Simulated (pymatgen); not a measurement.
# How thermal motion changes the powder pattern of Li₆ZnO₄

Li₆ZnO₄ in the tetragonal space group P4₂/nmc, with a = 6.479 Å and c = 4.607 Å (computed by DFT). The lines were computed for Ag Kα radiation (0.5609 Å) by kinematic theory, once with the atoms at rest and then with B factors that average 1.86 Å², 3.73 Å² and 7.45 Å². Each pattern is scaled to its strongest line; the right panel compares each line with its height for atoms at rest, relative to the line at the lowest angle.

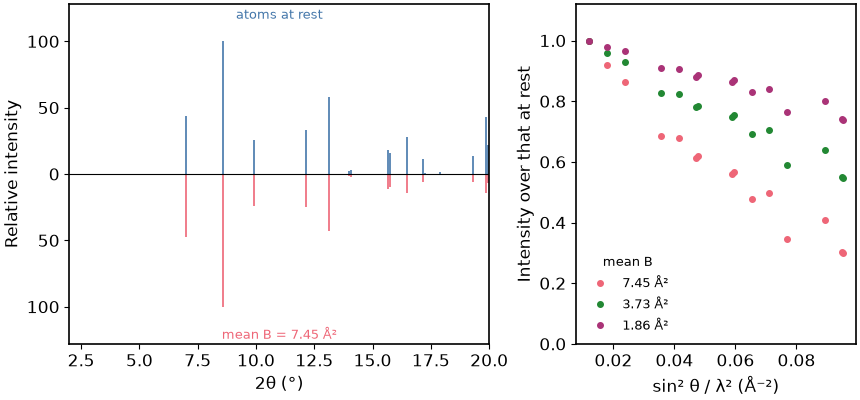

Thermal motion leaves every line where it is and weakens it by exp(−2B sin² θ/λ²), the more the higher the angle. (400) at 19.94°, the line at the highest angle that all runs share, keeps 30 % of its intensity when B averages 7.45 Å², measured against (110) at 7.02°. The formula with that mean B gives 29 %. The run says nothing on whether this crystal structure is the stable one.

Measured cost of the runs behind these results (pymatgen, X-ray powder pattern, Li6ZnO4): 4 runs, 1.5 to 1.6 s each, on 1 thread of Arm Neoverse V1, shared host.
